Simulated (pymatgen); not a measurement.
# Replacing Si by Ti in SmNi₄Si: what the powder lines tell

SmNi₄Si in the orthorhombic space group Cmmm, a = 5.092 Å, b = 8.171 Å and c = 3.917 Å (computed by DFT). Kinematic patterns for neutrons of 2.41 Å, with 40 % of the Si atoms replaced at random by Ti. Each pattern is scaled to its strongest line.

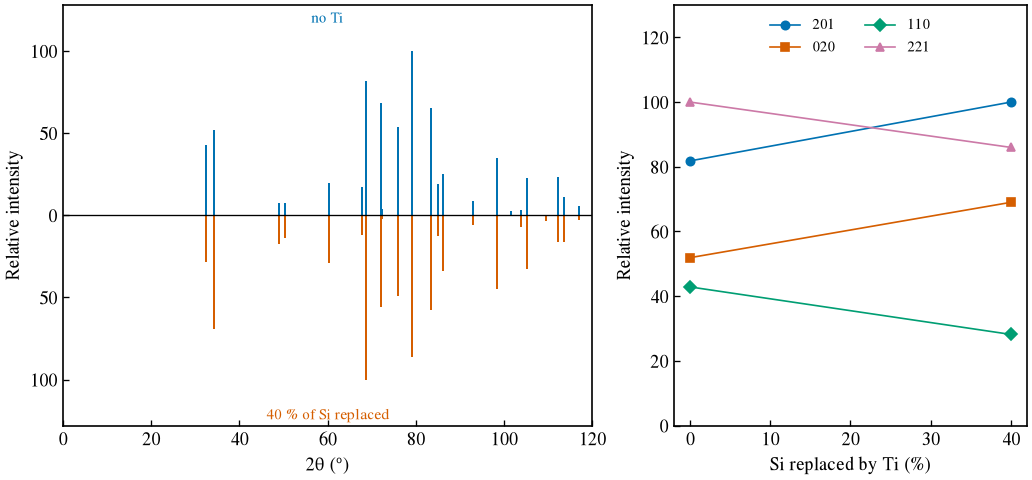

(201) at 68.73° changes most, from 82 % of the strongest line to 100 %. For neutrons Si has a scattering length of 4.1 fm and Ti one of −3.4 fm, so the site's average goes to 1.1 fm. The cell was kept fixed, so the lines stay where they are; in a real solid solution the lattice constants would change too and shift them. Whether SmNi₄Si takes this structure at room conditions isn't tested here.

Wall times of the underlying runs (pymatgen, neutron powder pattern, SmSiNi4): 2 runs, 2.1 s each, on 1 thread of Arm Neoverse N1, shared host.
